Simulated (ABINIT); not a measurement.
# Atomic motion in the optical modes of RbCaH₃

RbCaH₃ in the cubic space group Pm3̄m, with a = 4.397 Å. The arrows show how the atoms move in three of the vibrations at the zone centre; half a period later all arrows turn round. Modes computed with LDA in ABINIT (a plane-wave cutoff of 844 eV and 6 × 6 × 6 k-points), at the computed lattice constants.

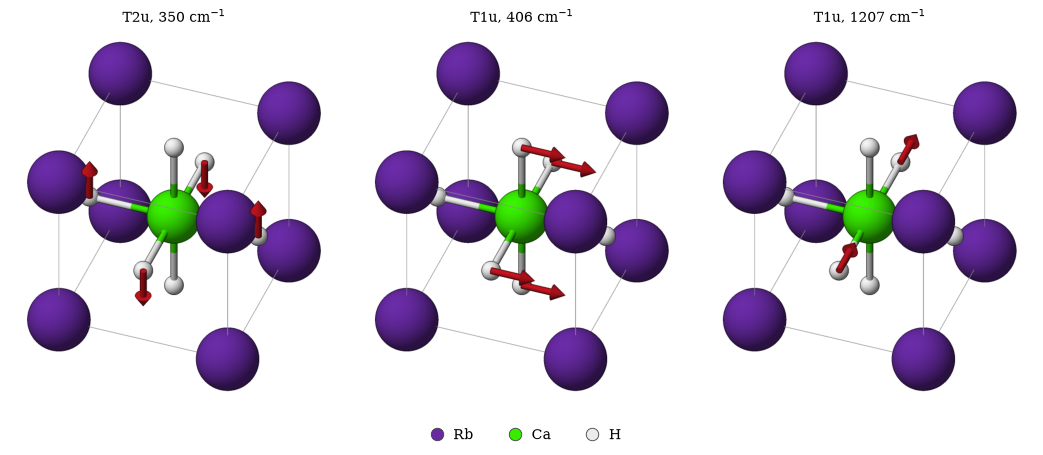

- The T2u mode at 350 cm⁻¹ is threefold, so the motion can also point elsewhere; in it the Rb atom and the Ca atom stay at rest and the H atoms move.
- The T1u mode at 406 cm⁻¹ is threefold, so the motion can also point elsewhere; in it H has 95 % of the kinetic energy. It absorbs infrared light.
- The T1u mode at 1207 cm⁻¹ is threefold, so the motion can also point elsewhere; in it H has 98 % of the kinetic energy. It absorbs infrared light.
- The electric field that a polar vibration sets up near the zone centre splits off a longitudinal mode at a higher frequency, which isn't drawn here.

Wall times in the study that this comes from, which may hold more runs than are used here (ABINIT, LDA, RbCaH3, 5 atoms, k-mesh 6×6×6, cutoff 31 Ha), on shared hosts:

| run | hardware | wall time |
| --- | --- | --- |
| single point | 4 MPI ranks of Intel Xeon Platinum 8175M at 2.50GHz (Skylake/Cascade Lake) | 18 s |
| zone-centre linear response | 4 MPI ranks of Intel Xeon Platinum 8175M at 2.50GHz (Skylake/Cascade Lake) | 18 min |
| zone-centre analysis | 1 thread of Intel Xeon Platinum 8175M at 2.50GHz (Skylake/Cascade Lake) | 2.4 s |

Each time is that of one step. Some steps read the files of earlier runs, which need not all be listed here.
